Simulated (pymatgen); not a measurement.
# Indexing a cubic powder pattern

The plot shows the powder lines of a cubic crystal, for neutrons of 1.225 Å. The first seven lines stand at 2θ = 24.28°, 27.19°, 29.85°, 34.60°, 42.72°, 44.55° and 46.33°. What is the lattice, and how long is the edge of its cell?

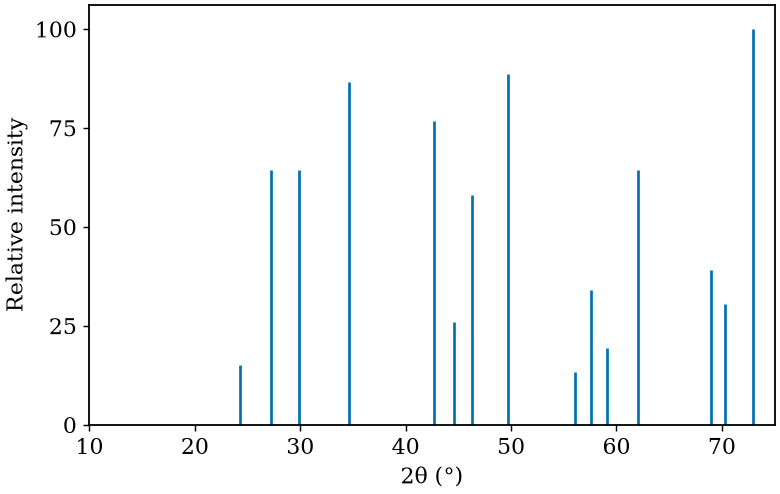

**Answer.**

For a cubic cell sin² θ = λ²(h² + k² + l²)/(4a²), so the values of sin² θ stand to each other as sums of three squares. Divided by the first they become whole only when multiplied by 4:

```
2θ (°)   sin² θ  ratio to the first  × 4  hkl  a (Å)
 24.28  0.04423               1.000    4  200  5.825
 27.19  0.05525               1.249    5  210  5.827
 29.85  0.06633               1.500    6  211  5.825
 34.60  0.08843               2.000    8  220  5.826
 42.72  0.13266               3.000   12  222  5.825
 44.55  0.14368               3.249   13  320  5.826
 46.33  0.15475               3.499   14  321  5.826
```

The sums are 4, 5, 6, 8, 12, 13, 14. Lines such as (210), which mixes even and odd indices and has an odd sum, rule out both face and body centring, so the lattice is primitive. Each line then gives a = λ√(h² + k² + l²)/(2 sin θ); the mean is 5.826 Å. The lines were computed for SrPd₃O₄ (space group Pm3̄n) with a = 5.826 Å. Lines under 1 % of the strongest are left out.

Cost of the run (pymatgen, neutron powder pattern, SrPd3O4): 1.1 s of wall time on 1 thread of AMD EPYC 9R45 (Zen 5), shared host.
